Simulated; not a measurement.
**Zr₁₂O₂₃: geometry relaxation (part 1 of 4)**

- system: Zr₁₂O₂₃ (defect cell, 35 atoms in the cell)
- method: DFT PBE, scalar-relativistic, plane waves, PAW, spin-polarised

The structure derives from an entry of the Crystallography Open Database. Figures and captions count atoms from 1; the log counts them from 0 in places.

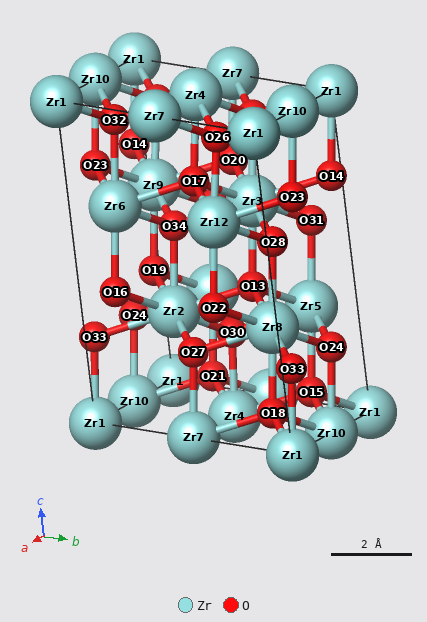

The input geometry (ball-and-stick view of the cell of the calculation, seen slightly off an axis; atoms are numbered from 1 in the order of the input). An atom can appear more than once, as a periodic image.

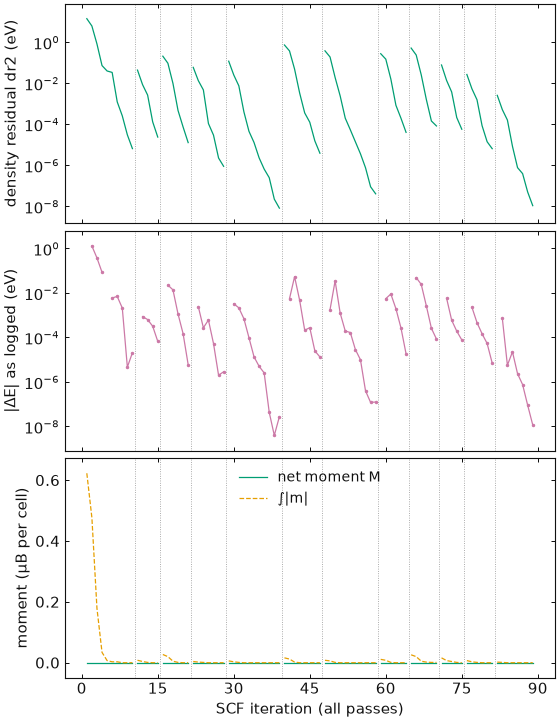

Convergence of the self-consistent field: density residual dr2, size of the energy change and magnetic moment against the SCF iteration. The dotted lines part the SCF passes of the relaxation: geometry steps, rejected trials and re-solves on a re-selected basis. The 12 passes take 5 to 11 iterations each, 89 in all. The net moment stays at 0.0 μB per cell, and ∫|m| falls to zero.

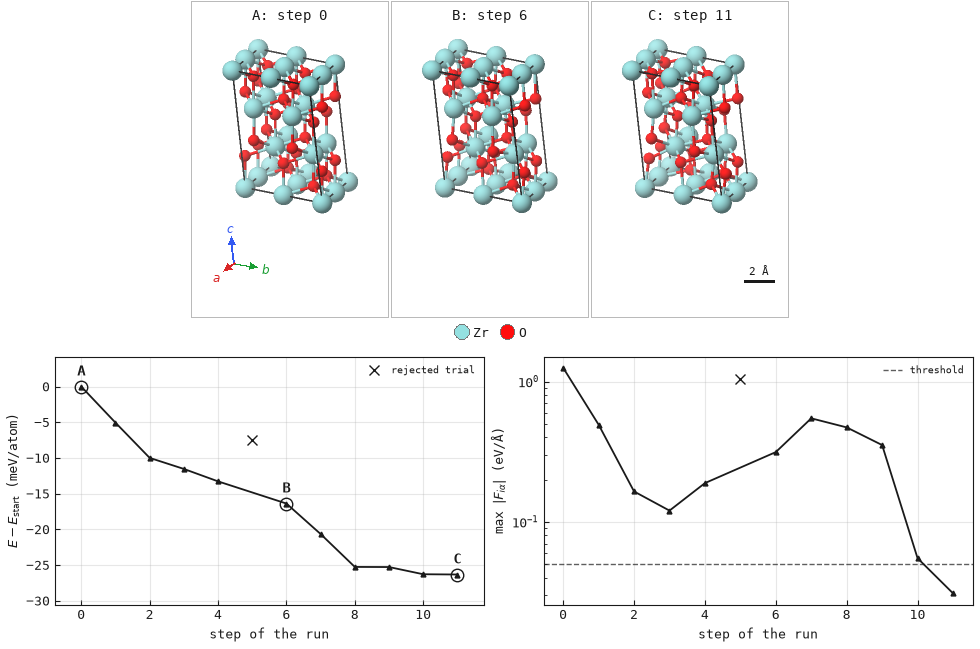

Frames of the relaxation (ball-and-stick view of the cell of the calculation, seen slightly off an axis) above the curves, on which the letters mark them (the first geometry is step 0 here and step 1 in the log).

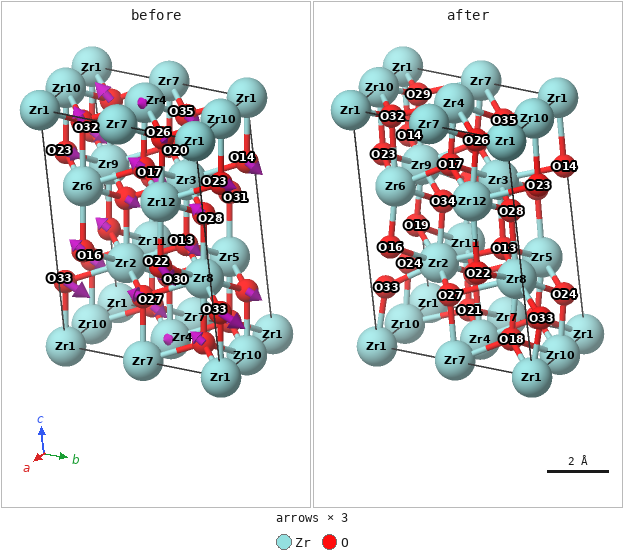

Before (left) and after (right) the relaxation, at one scale (ball-and-stick view of the cell of the calculation, seen slightly off an axis). The pink arrows give the displacements, magnified 3 times. After 11 geometry steps the energy has fallen by 26.3 meV per atom. Largest force component: 1.3 eV/Å at the start, 0.031 eV/Å at the end. The line search rejected the trial step at point 5 (counted from 0) and went back. The largest move is that of O33, 0.33 Å. Largest moves by element: O 0.33 Å, Zr 0.12 Å. The cell stays as it was. Among the contacts that change: Zr4–O35 2.151 → 2.400 Å, Zr12–O22 2.195 → 2.440 Å, Zr5–O33 2.174 → 2.394 Å, Zr9–O29 2.180 → 2.384 Å. Among the angles that change: Zr1–O33–Zr2 109.2° → 125.2°, Zr4–O21–Zr7 109.3° → 122.5°, Zr5–O33–Zr8 110.0° → 98.4°. (Atoms are counted from 1 in the order of the input.)

These pictures come from the run below.

## The input
```yaml
crystal:
  lattice:
    - [-5.07, 5.07, 0.0]
    - [0.0, 5.07, 5.07]
    - [2.535, 7.605, -5.07]
  atoms:
    - { symbol: Zr, position: [-0.0039154215, -0.0012813589, -0.0034298263], spin: 0.5 }
    - { symbol: Zr, position: [0.6658973945, 0.3338879875, 0.3334757712], spin: 0.5 }
    - { symbol: Zr, position: [0.333333, 0.666667, 0.666667] }
    - { symbol: Zr, position: [0.4907689213, 0.5065014742, 0.0016468695], spin: 0.5 }
    - { symbol: Zr, position: [0.166667, 0.833333, 0.333333] }
    - { symbol: Zr, position: [0.833333, 0.166667, 0.666667] }
    - { symbol: Zr, position: [-0.0044891792, 0.4974881046, 0.0012880801], spin: 0.5 }
    - { symbol: Zr, position: [0.666667, 0.833333, 0.333333] }
    - { symbol: Zr, position: [0.333333, 0.166667, 0.666667] }
    - { symbol: Zr, position: [0.5, 0.0, 0.0] }
    - { symbol: Zr, position: [0.166667, 0.333333, 0.333333] }
    - { symbol: Zr, position: [0.833333, 0.666667, 0.666667] }
    - { symbol: O, position: [0.458333, 0.666667, 0.416667] }
    - { symbol: O, position: [0.125, 0.0, 0.75] }
    - { symbol: O, position: [0.291667, 0.833333, 0.083333] }
    - { symbol: O, position: [0.958333, 0.166667, 0.416667] }
    - { symbol: O, position: [0.625, 0.5, 0.75] }
    - { symbol: O, position: [0.791667, 0.833333, 0.083333] }
    - { symbol: O, position: [0.458333, 0.166667, 0.416667] }
    - { symbol: O, position: [0.125, 0.5, 0.75] }
    - { symbol: O, position: [0.291667, 0.333333, 0.083333] }
    - { symbol: O, position: [0.958333, 0.666667, 0.416667] }
    - { symbol: O, position: [0.625, 0.0, 0.75] }
    - { symbol: O, position: [0.375, 0.0, 0.25] }
    - { symbol: O, position: [0.041667, 0.333333, 0.583333] }
    - { symbol: O, position: [0.7030987352, 0.6782078426, 0.9142570754] }
    - { symbol: O, position: [0.876379304, 0.4976632742, 0.2505537807] }
    - { symbol: O, position: [0.541667, 0.833333, 0.583333] }
    - { symbol: O, position: [0.1994957947, 0.1784760928, 0.9147272823] }
    - { symbol: O, position: [0.3806415391, 0.4974724906, 0.2462875009] }
    - { symbol: O, position: [0.041667, 0.833333, 0.583333] }
    - { symbol: O, position: [0.7118331431, 0.163222703, 0.919148998] }
    - { symbol: O, position: [0.8793635131, -0.0029952395, 0.2493124302] }
    - { symbol: O, position: [0.541667, 0.333333, 0.583333] }
    - { symbol: O, position: [0.208333, 0.666667, 0.916667] }
magnetization:
  spin_polarized: true
basis:
  ecutwfc: 420
  fft_grid_basis: typed
kpoints:
  mp_grid: { grid: [2, 2, 2] }
hamiltonian:
  xc: pbe
  pseudopotentials: { kind: paw }
scf:
  occupations: { method: gaussian, width: 0.05 }
output:
  forces: true
  stress: false
  eigenvalues: false
  bader: false
  write_density: false
  volumetric_format: npy
  populations: true
relax:
  adjacent_minimum: "off"
  max_steps: 30
  f_tol: 0.05
```

Run as:
```bash
dft run input.yaml --threads 4 --pin off --max-ram 10240MiB --backend cpu --events-out ev --progress --plain --runs-dir out
```

## What the program printed
```
settings of this run that can trade accuracy for cost: output.eigenvalues: false. Do not mix this run's numbers with those of runs without the same settings; the input reference describes each key
Engine: dft, aarch64-unknown-linux-gnu
Pseudopotentials: kind: paw
Pseudopotential: Zr, paw, valence charge 12, recommended cutoff 420 eV (normal), Zr.paw
Pseudopotential: O, paw, valence charge 6, recommended cutoff 420 eV (normal), O.paw
Functional definition: PBE
  parameter kappa = 0.804
  parameter beta = 0.06672455060314922
  exchange = pbe_x(kappa = kappa, mu = beta*pi^2/3)
  correlation = pbe_c(beta = beta)
Crystal: 35 atoms, lattice volume = 390.972 Å³
Basis set: ecut = 420 eV, 7567 PW (Γ), exchange–correlation on 96×96×128 points (8 copies of the dense FFT grid, shifted against one another)
Bands: 177, of which v1, the nominal top of the filled ones, is band 141 counted from 1 (140 counted from 0)
Symmetry: 1 space group operations
Space group: P1 (ITA 1), of the structure as read, at distance tolerance 7.3e-5 Å
Magnetic group: BNS 1.1 (UNI 1), of the structure as read, at distance tolerance 7.3e-5 Å
k-points: 8
Non-local potential: Zr, projectors of the file, l = 0: 3, l = 1: 2, l = 2: 2, l = 3: 2
Non-local potential: O, projectors of the file, l = 0: 2, l = 1: 2, l = 2: 1
PAW form: soft (Blöchl's): semilocal exchange-correlation on the pseudo side does not see the compensation charge
PAW one-centre angular grid: Zr, 590 points (default); XC on 64 Gauss nodes
PAW one-centre angular grid: O, 110 points (default); XC on 64 Gauss nodes
Initial density: superposition of atomic densities (chi_scale 0.1, normalization cell, long waves kept (reshape's long-wave potential 0.25 eV rms))
Starting moments: Σ|m| = 2 μB on 4 of 35 sites
Initial wavefunctions: pseudopotential atomic-orbital guess
Functional: x = pbe(κ = 0.804, μ = 0.2195149727645171), c = pbe(β = 0.06672455060314922)
SCF iter   1: F=—  HF=-63316.315930 eV  |F-HF|=—  |Δ(HF+E_count)|=         —  Δρ=2.99e-2 (↑2.75e-2 ↓2.99e-2)  dr2=1.41e1  dr2_m=1.09e-1  M=0.000 μB ∫|m|=0.623 μB  β_m=0.30  ethr=3.10e-3  ⟨swp⟩=4.6  Hψ=10507  notcnv=0  defer=70
Mixer restart at iter 1: flushing history
preconditioner: auto → Resta (q_TF=auto, 2.584 Å⁻¹)  ε∞=4.2  [insulator: Δε(μ)=0.977 eV  Ē_g=16.767 eV  σ=0.050 eV  W_gap=1.00  n_scr=108 (ndim 8)  ℏωp=30.2 eV  f_vac=0.000  D(μ)=0.00/eV (n_scr^D=0)  ε∞_Penn≈4.2]
spin=Collinear: Resta preconditioning applied to the charge; magnetization (m = ρ↑ − ρ↓) channel mixes plain (no charge-response kernel on spin).
SCF iter   2: F=—  HF=-63315.018362 eV  |F-HF|=—  |Δ(HF+E_count)|=    1.30e0  Δρ=2.08e-2 (↑1.94e-2 ↓2.08e-2)  dr2=6.19e0  dr2_m=5.78e-2  M=0.000 μB ∫|m|=0.477 μB  β_m=0.54  ethr=3.10e-3  ⟨swp⟩=2.0  Hψ=3376  notcnv=0  defer=401
SCF iter   3: F=—  HF=-63314.642074 eV  |F-HF|=—  |Δ(HF+E_count)|=   3.76e-1  Δρ=6.67e-3 (↑6.67e-3 ↓6.65e-3)  dr2=8.25e-1  dr2_m=4.39e-3  M=0.000 μB ∫|m|=0.179 μB  β_m=0.61  ethr=2.20e-3  ⟨swp⟩=3.0  Hψ=4776  notcnv=0  defer=462
SCF iter   4: F=—  HF=-63314.727622 eV  |F-HF|=—  |Δ(HF+E_count)|=   8.55e-2  Δρ=2.09e-3 (↑2.09e-3 ↓1.94e-3)  dr2=7.29e-2  dr2_m=6.42e-4  M=0.000 μB ∫|m|=0.034 μB  β_m=0.80  ethr=2.93e-4  ⟨swp⟩=2.9  Hψ=4712  notcnv=0  defer=452
SCF iter   5: F=—  HF=-63314.776051 eV  |F-HF|=—  |Δ(HF+E_count)|=         —  Δρ=1.73e-3 (↑1.64e-3 ↓1.73e-3)  dr2=3.97e-2  dr2_m=2.60e-5  M=0.000 μB ∫|m|=0.007 μB  β_m=0.80  ethr=2.59e-5  ⟨swp⟩=2.0  Hψ=4469  notcnv=0  defer=452
Mixer restart at iter 5: flushing history
SCF iter   6: F=—  HF=-63314.782045 eV  |F-HF|=—  |Δ(HF+E_count)|=   5.99e-3  Δρ=1.59e-3 (↑1.59e-3 ↓1.56e-3)  dr2=3.38e-2  dr2_m=3.05e-6  M=0.000 μB ∫|m|=0.003 μB  β_m=0.62  ethr=1.41e-5  ⟨swp⟩=2.0  Hψ=4428  notcnv=0  defer=452
SCF iter   7: F=—  HF=-63314.775045 eV  |F-HF|=—  |Δ(HF+E_count)|=   7.00e-3  Δρ=2.54e-4 (↑2.48e-4 ↓2.54e-4)  dr2=1.24e-3  dr2_m=2.64e-6  M=0.000 μB ∫|m|=0.003 μB  β_m=0.81  ethr=1.20e-5  ⟨swp⟩=2.0  Hψ=4178  notcnv=0  defer=452
SCF iter   8: F=—  HF=-63314.777153 eV  |F-HF|=—  |Δ(HF+E_count)|=   2.11e-3  Δρ=1.42e-4 (↑1.42e-4 ↓1.41e-4)  dr2=2.58e-4  dr2_m=2.39e-8  M=0.000 μB ∫|m|=0.000 μB  β_m=0.71  ethr=4.40e-7  ⟨swp⟩=2.0  Hψ=4320  notcnv=0  defer=452
SCF iter   9: F=—  HF=-63314.777149 eV  |F-HF|=—  |Δ(HF+E_count)|=   4.66e-6  Δρ=4.78e-5 (↑4.46e-5 ↓4.78e-5)  dr2=3.06e-5  dr2_m=6.22e-8  M=0.000 μB ∫|m|=0.000 μB  β_m=0.70  ethr=9.15e-8  ⟨swp⟩=2.0  Hψ=4320  notcnv=0  defer=452
SCF iter  10: F=-63314.777164 eV  HF=-63314.777169 eV  |F-HF|=4.92e-6  |Δ(HF+E_count)|=   2.06e-5  Δρ=1.84e-5 (↑1.68e-5 ↓1.84e-5)  dr2=6.52e-6  dr2_m=7.49e-9  M=0.000 μB ∫|m|=0.000 μB  ethr=1.09e-8  ⟨swp⟩=1.0  Hψ=6852  notcnv=0
WARN: the starting moments were not kept: the SCF closed with an absolute magnetisation of 1.4e-4 μB, where they sum to 2 μB in size (4 sites). That is at most 0.1 of that sum. Measured as dr2_m measures the in/out step, that magnetisation stands 8.8e-10 eV from none, at or under the dr2_threshold of 6.3e-5 eV: it is no larger than a step whose dr2_m would equal this threshold. The system may hold no moment; this SCF shows only that its start led to no more than that. To try another start: raise the starting moments (crystal.atoms[].spin, magnetization.per_species, magnetization.initial_magnetization, or on a non-collinear deck that types none of these the spinor_matrix: blocks that start its atoms; where the total moment is fixed, keep their sum and leave initial_magnetization as it is; typed ones take the place of any that the run laid by itself, positive ones on a crystal's lanthanoids without a Hubbard term where scf.initial_density.shell_occupations: [] is typed) or, if the notice of its spin-set hold's release reads "site moments contracting" or "site moments show no strong build", lengthen the hold (scf.mixing.spin_hold: { on: { confirm: 4 } }). Each may lead to a state that holds a moment. A second SCF, from the converged charge density, with the starting moments and any scf.initial_density.shell_occupations laid on it anew, would have followed, and was not run: the deck does not ask for one (magnetization.retry_lost_moments is false, the default). To let it run, set magnetization.retry_lost_moments: true and run the deck again, where that key's refused combinations let it; where memory then withholds it, that run's warning says so.
SCF 1 converged in 10 iterations: F = -63314.777164 eV  dr2 = 6.52e-6
  greatest PAW one-centre occupation: 0.995 electrons in one spin orbital (limit 2), on the Zr atom at site 0 (counted from 0), in its partial waves of l = 0
relax step   1: F+E_penalty+E_count = -63314.77716443 eV  Δ(F+E_penalty+E_count) = +0.000e0 eV  max|allowed force component| = 1.253e0 eV/Å  Δτ_max = 0.0000 Å  (10 SCF iters, dr2 threshold 6.25e-5 eV, accepted)
Initial density: handed on by an earlier stage of this run
Starting moments: Σ|m| = 2 μB on 4 of 35 sites; this step starts from the density that it was given
Initial wavefunctions: those handed on with the density
iter 1 solved again at ethr=1.53e-5 eV; its pass at ethr=3.10e-3 eV (dr2=4.31e-2 eV) is discarded
SCF iter   1: F=—  HF=-63314.954493 eV  |F-HF|=—  |Δ(HF+E_count)|=         —  Δρ=2.24e-3 (↑2.06e-3 ↓2.24e-3)  dr2=4.39e-2  dr2_m=3.64e-4  M=0.000 μB ∫|m|=0.008 μB  β_m=0.65  ethr=1.53e-5  ⟨swp⟩=2.0  Hψ=8328  notcnv=0  defer=454
preconditioner: auto → Resta (q_TF=auto, 2.584 Å⁻¹)  ε∞=4.2  [insulator: Δε(μ)=0.702 eV  Ē_g=16.737 eV  σ=0.050 eV  W_gap=1.00  n_scr=108 (ndim 8)  ℏωp=30.2 eV  f_vac=0.020  D(μ)=0.00/eV (n_scr^D=0)  ε∞_Penn≈4.2]
spin=Collinear: Resta preconditioning applied to the charge; magnetization (m = ρ↑ − ρ↓) channel mixes plain (no charge-response kernel on spin).
SCF iter   2: F=—  HF=-63314.953622 eV  |F-HF|=—  |Δ(HF+E_count)|=   8.71e-4  Δρ=9.81e-4 (↑9.32e-4 ↓9.81e-4)  dr2=8.58e-3  dr2_m=6.63e-5  M=0.000 μB ∫|m|=0.004 μB  β_m=0.62  ethr=1.53e-5  ⟨swp⟩=2.0  Hψ=3674  notcnv=0  defer=454
SCF iter   3: F=—  HF=-63314.954260 eV  |F-HF|=—  |Δ(HF+E_count)|=   6.38e-4  Δρ=4.55e-4 (↑4.51e-4 ↓4.55e-4)  dr2=2.65e-3  dr2_m=5.11e-6  M=0.000 μB ∫|m|=0.001 μB  β_m=0.58  ethr=3.04e-6  ⟨swp⟩=2.0  Hψ=4255  notcnv=0  defer=454
SCF iter   4: F=—  HF=-63314.953940 eV  |F-HF|=—  |Δ(HF+E_count)|=   3.20e-4  Δρ=9.68e-5 (↑9.63e-5 ↓9.68e-5)  dr2=1.31e-4  dr2_m=2.90e-8  M=0.000 μB ∫|m|=0.000 μB  β_m=0.71  ethr=9.38e-7  ⟨swp⟩=2.0  Hψ=3966  notcnv=0  defer=454
SCF iter   5: F=-63314.953996 eV  HF=-63314.954007 eV  |F-HF|=1.15e-5  |Δ(HF+E_count)|=   6.70e-5  Δρ=3.61e-5 (↑3.61e-5 ↓3.59e-5)  dr2=2.38e-5  dr2_m=1.20e-8  M=0.000 μB ∫|m|=0.000 μB  ethr=3.48e-8  ⟨swp⟩=2.0  Hψ=7785  notcnv=0
the starting moments were not kept: the SCF closed with an absolute magnetisation of 9.2e-5 μB, where they sum to 2 μB in size (4 sites). That is at most 0.1 of that sum. Measured as dr2_m measures the in/out step, that magnetisation stands 4.4e-10 eV from none, at or under the dr2_threshold of 9.8e-5 eV: it is no larger than a step whose dr2_m would equal this threshold.
SCF 2 converged in 5 iterations: F = -63314.953996 eV  dr2 = 2.38e-5
relax step   2: F+E_penalty+E_count = -63314.95399557 eV  Δ(F+E_penalty+E_count) = -1.768e-1 eV  max|allowed force component| = 4.928e-1 eV/Å  Δτ_max = 0.1012 Å  (5 SCF iters, dr2 threshold 9.81e-5 eV, accepted)
[... from here on the SCF iterations and repeated set-up lines of each step are left out, up to the last step ...]
SCF 3 converged in 6 iterations: F = -63315.126660 eV  dr2 = 1.28e-5
relax step   3: F+E_penalty+E_count = -63315.12666011 eV  Δ(F+E_penalty+E_count) = -1.727e-1 eV  max|allowed force component| = 1.647e-1 eV/Å  Δτ_max = 0.0817 Å  (6 SCF iters, dr2 threshold 1.52e-5 eV, accepted)
SCF 4 converged in 7 iterations: F = -63315.180858 eV  dr2 = 8.93e-7
relax step   4: F+E_penalty+E_count = -63315.18085803 eV  Δ(F+E_penalty+E_count) = -5.420e-2 eV  max|allowed force component| = 1.203e-1 eV/Å  Δτ_max = 0.0548 Å  (7 SCF iters, dr2 threshold 3.03e-6 eV, accepted)
SCF 5 converged in 11 iterations: F = -63315.241825 eV  dr2 = 8.18e-9
relax step   5: F+E_penalty+E_count = -63315.24182523 eV  Δ(F+E_penalty+E_count) = -6.097e-2 eV  max|allowed force component| = 1.888e-1 eV/Å  Δτ_max = 0.0842 Å  (11 SCF iters, accepted)
SCF 6 converged in 8 iterations: F = -63315.037414 eV  dr2 = 3.89e-6
relax step   6: F+E_penalty+E_count = -63315.03741392 eV  Δ(F+E_penalty+E_count) = +2.044e-1 eV  max|allowed force component| = 1.044e0 eV/Å  Δτ_max = 0.1968 Å  (8 SCF iters, dr2 threshold 1.90e-5 eV, rejected (line search))
SCF 7 converged in 11 iterations: F = -63315.350535 eV  dr2 = 4.08e-8
relax step   7: F+E_penalty+E_count = -63315.35053518 eV  Δ(F+E_penalty+E_count) = -1.087e-1 eV  max|allowed force component| = 3.142e-1 eV/Å  Δτ_max = 0.0629 Å  (11 SCF iters, accepted)
SCF 8 converged in 6 iterations: F = -63315.500016 eV  dr2 = 4.04e-5
relax step   8: F+E_penalty+E_count = -63315.50001638 eV  Δ(F+E_penalty+E_count) = -1.495e-1 eV  max|allowed force component| = 5.467e-1 eV/Å  Δτ_max = 0.0976 Å  (6 SCF iters, dr2 threshold 9.87e-5 eV, accepted)
SCF 9 converged in 6 iterations: F = -63315.661210 eV  dr2 = 8.29e-5
relax step   9: F+E_penalty+E_count = -63315.66120962 eV  Δ(F+E_penalty+E_count) = -1.612e-1 eV  max|allowed force component| = 4.711e-1 eV/Å  Δτ_max = 0.1404 Å  (6 SCF iters, dr2 threshold 1.00e-4 eV, accepted)
SCF 10 converged in 5 iterations: F = -63315.661765 eV  dr2 = 5.73e-5
relax step  10: F+E_penalty+E_count = -63315.66176513 eV  Δ(F+E_penalty+E_count) = -5.555e-4 eV  max|allowed force component| = 3.525e-1 eV/Å  Δτ_max = 0.0762 Å  (5 SCF iters, dr2 threshold 1.00e-4 eV, accepted)
SCF 11 converged in 6 iterations: F = -63315.697075 eV  dr2 = 6.47e-6
relax step  11: F+E_penalty+E_count = -63315.69707474 eV  Δ(F+E_penalty+E_count) = -3.531e-2 eV  max|allowed force component| = 5.507e-2 eV/Å  Δτ_max = 0.0471 Å  (6 SCF iters, dr2 threshold 6.96e-5 eV, accepted)
```

Time and hardware: the run behind this (35 atoms in its input) took 7.2 min on 4 threads of Arm Neoverse N1, with a peak memory of 2.2 GiB. The host was shared, and the program was a development build.
